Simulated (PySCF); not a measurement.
# B3LYP/cc-pVTZ run of CO2 (carbon dioxide)

Aim: the vertical ionisation energy of CO2 (carbon dioxide) at B3LYP/cc-pVTZ, from 2 runs. Input form: a Python script.

The results are computed with PySCF 2.14.0.

6 further runs of the same task are left out: 6 set aside as unsound or not needed.

## Step 1: The structure to begin with

CO2 has 3 atoms, charge 0, and is taken as a singlet. SMILES: `O=C=O`. The coordinates come from a GFN2-xTB relaxation.

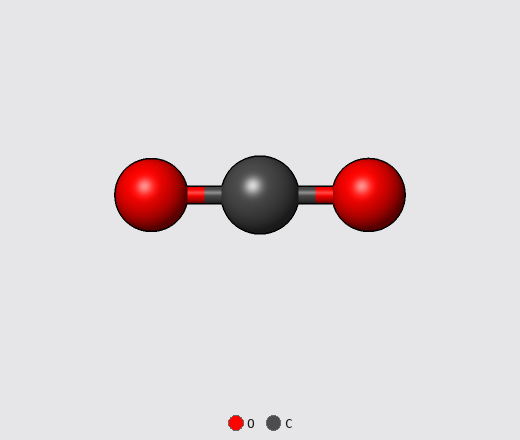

The structure, seen from a chosen angle (oxygen red, carbon dark grey).

## Step 2: The energy at B3LYP/cc-pVTZ

job.py

```python
from pyscf import gto, dft

mol = gto.M(
    atom='O 0.367370 -1.079490 0.087210; C 0.000170 0.000090 0.000100; O -0.367540 1.079400 -0.087300',
    basis='cc-pvtz',
    charge=0,
    verbose=4,
    max_memory=1860,
)

calc0 = dft.RKS(mol, xc='b3lyp')
calc0.grids.level = 5
calc0.conv_tol = 1e-10
calc0.kernel()
if not calc0.converged:
    calc0 = calc0.newton().run(calc0.mo_coeff, calc0.mo_occ)

e_tot = calc0.e_tot
print(f'total energy: {e_tot:.8f} hartree')
```

On the command line:

```sh
$ OMP_NUM_THREADS=1 python job.py
```

The log of the run:

```text
PySCF version 2.14.0

[INPUT] num. atoms = 3
[INPUT] num. electrons = 22
[INPUT] charge = 0
[INPUT] spin (= nelec alpha-beta = 2S) = 0
[INPUT] symmetry False subgroup None
[INPUT] Mole.unit = angstrom
[INPUT] Symbol           X                Y                Z      unit          X                Y                Z       unit  Magmom
[INPUT]  1 O      0.367370000000  -1.079490000000   0.087210000000 AA    0.694228686381  -2.039940454207   0.164803015323 Bohr   0.0
[INPUT]  2 C      0.000170000000   0.000090000000   0.000100000000 AA    0.000321253441   0.000170075351   0.000188972612 Bohr   0.0
[INPUT]  3 O     -0.367540000000   1.079400000000  -0.087300000000 AA   -0.694549939823   2.039770378856  -0.164973090675 Bohr   0.0

nuclear repulsion = 59.2289582621296
number of shells = 27
number of NR pGTOs = 126
number of NR cGTOs = 90
basis = cc-pvtz
ecp = {}

******** <class 'pyscf.dft.rks.RKS'> ********
method = RKS
initial guess = minao
damping factor = 0
level_shift factor = 0
DIIS = <class 'pyscf.scf.diis.CDIIS'>
diis_start_cycle = 1
diis_space = 8
diis_damp = 0
SCF conv_tol = 1e-10
SCF conv_tol_grad = None
SCF max_cycles = 50
direct_scf = True
direct_scf_tol = 1e-13
XC library pyscf.dft.libxc version 7.0.0
    S. Lehtola, C. Steigemann, M. J.T. Oliveira, and M. A.L. Marques.,  SoftwareX 7, 1–5 (2018)
XC functionals = b3lyp
    P. J. Stephens, F. J. Devlin, C. F. Chabalowski, and M. J. Frisch.,  J. Phys. Chem. 98, 11623 (1994)
radial grids:
    Treutler-Ahlrichs [JCP 102, 346 (1995); DOI:10.1063/1.469408] (M4) radial grids

becke partition: Becke, JCP 88, 2547 (1988); DOI:10.1063/1.454033
pruning grids: <function nwchem_prune>
grids dens level: 5
symmetrized grids: False
atomic radii adjust function: <function treutler_atomic_radii_adjust>
small_rho_cutoff = 0
Set gradient conv threshold to 1e-05
Initial guess from minao.
tot grids = 128936
init E= -189.221376452185
  HOMO = -0.439164019404519  LUMO = -0.00242295883129955  gap/eV = 11.88433
cycle= 1 E= -188.519015669258  delta_E= 0.702  |g|= 0.914  |ddm|= 1.67
  HOMO = -0.282741906200485  LUMO = 0.0380752814843106  gap/eV = 8.72988
cycle= 2 E= -188.233500936896  delta_E= 0.286  |g|=  1.6  |ddm|= 0.877
  HOMO = -0.373050842785402  LUMO = 0.0453833736870923  gap/eV = 11.38617
cycle= 3 E= -188.659033515324  delta_E= -0.426  |g|= 0.0427  |ddm|= 0.558
  HOMO = -0.383534090517548  LUMO = 0.0351080192997978  gap/eV = 11.39183
cycle= 4 E= -188.659318694545  delta_E= -0.000285  |g|= 0.0177  |ddm|= 0.0347
  HOMO = -0.380565419082074  LUMO = 0.0390026226535725  gap/eV = 11.41703
cycle= 5 E= -188.659379726812  delta_E= -6.1e-05  |g|= 0.00165  |ddm|= 0.00943
  HOMO = -0.380658560264979  LUMO = 0.0390354738362002  gap/eV = 11.42046
cycle= 6 E= -188.65938001328  delta_E= -2.86e-07  |g|= 0.000643  |ddm|= 0.000644
  HOMO = -0.380663681165564  LUMO = 0.0390363471261324  gap/eV = 11.42062
cycle= 7 E= -188.659380023845  delta_E= -1.06e-08  |g|= 0.000595  |ddm|= 0.000484
  HOMO = -0.380666180987577  LUMO = 0.0390374933390823  gap/eV = 11.42072
cycle= 8 E= -188.659380086355  delta_E= -6.25e-08  |g|= 8.28e-06  |ddm|= 0.00024
  HOMO = -0.38066617772649  LUMO = 0.0390376404365211  gap/eV = 11.42072
cycle= 9 E= -188.659380086367  delta_E= -1.25e-11  |g|= 3.71e-07  |ddm|= 4.45e-06
  HOMO = -0.380666246358088  LUMO = 0.0390376302870782  gap/eV = 11.42072
Extra cycle  E= -188.659380086368  delta_E= -5.97e-13  |g|= 6.45e-07  |ddm|= 3.57e-07
converged SCF energy = -188.659380086368
total energy: -188.65938009 hartree
```

Run time: 8.1 s. Hardware: 1 thread of Arm Neoverse V1, shared host; peak memory 0.43 GiB.

## Step 3: The doublet cation at the same level

input.py

```python
from pyscf import gto, dft

system = gto.Mole()
system.atom = [
    ('O', (0.367370, -1.079490, 0.087210)),
    ('C', (0.000170, 0.000090, 0.000100)),
    ('O', (-0.367540, 1.079400, -0.087300)),
]
system.spin = 1
system.basis = 'cc-pvtz'
system.verbose = 4
system.max_memory = 1860
system.charge = 1
system.build()

calc0 = dft.UKS(system, xc='b3lyp')
calc0.conv_tol = 1e-10
calc0.grids.level = 5
calc0.kernel()
if not calc0.converged:
    calc0 = calc0.newton().run(calc0.mo_coeff, calc0.mo_occ)

e_final = calc0.e_tot
print('E = %.10f Eh' % e_final)
```

On the command line:

```sh
$ OMP_NUM_THREADS=1 python input.py
```

The log of the run:

```text
PySCF version 2.14.0

[INPUT] num. atoms = 3
[INPUT] num. electrons = 21
[INPUT] charge = 1
[INPUT] spin (= nelec alpha-beta = 2S) = 1
[INPUT] symmetry False subgroup None
[INPUT] Mole.unit = angstrom
[INPUT] Symbol           X                Y                Z      unit          X                Y                Z       unit  Magmom
[INPUT]  1 O      0.367370000000  -1.079490000000   0.087210000000 AA    0.694228686381  -2.039940454207   0.164803015323 Bohr   0.0
[INPUT]  2 C      0.000170000000   0.000090000000   0.000100000000 AA    0.000321253441   0.000170075351   0.000188972612 Bohr   0.0
[INPUT]  3 O     -0.367540000000   1.079400000000  -0.087300000000 AA   -0.694549939823   2.039770378856  -0.164973090675 Bohr   0.0

nuclear repulsion = 59.2289582621296
number of shells = 27
number of NR pGTOs = 126
number of NR cGTOs = 90
basis = cc-pvtz
ecp = {}

[... 33 lines left out ...]
WARN: beta  nocc = 10  HOMO -0.439164028355529 >= LUMO -0.439164019404518
[... 1 line left out ...]
WARN: HOMO -0.439164019404516 >= LUMO -0.439164019404518
[... 46 lines left out ...]
converged SCF energy = -188.15177099028  <S^2> = 0.7749767  2S+1 = 2.0248227
E = -188.1517709903 Eh
```

Run time: 17 s. Hardware: 1 thread of Arm Neoverse V1, shared host; peak memory 0.44 GiB.

## Step 4: Results

At B3LYP/cc-pVTZ:

| quantity | value |
| --- | --- |
| singlet CO2: total energy | -188.65938 Eh |
| singlet CO2: dipole moment | 0.00 D |
| singlet CO2: HOMO energy | -10.36 eV |
| singlet CO2: LUMO energy | 1.06 eV |
| singlet CO2: HOMO–LUMO gap | 11.42 eV |
| doublet cation: total energy | -188.15177 Eh |
| doublet cation: HOMO energy (highest over α and β) | -20.26 eV |
| doublet cation: LUMO energy (lowest over α and β) | -17.27 eV |
| doublet cation: ⟨S²⟩ | 0.775 |
| vertical ionisation energy (to the doublet cation) | 13.813 eV |

Removing an electron at fixed nuclei costs 13.81 eV (1333 kJ/mol). The negative HOMO energy of the first species, 10.36 eV, lies 3.45 eV below that difference. Mulliken charges (singlet CO2) run from -0.17 on O1 to +0.35 on C2. Mulliken charges (doublet cation) run from +0.24 on O1 to +0.51 on C2; they depend strongly on the basis.
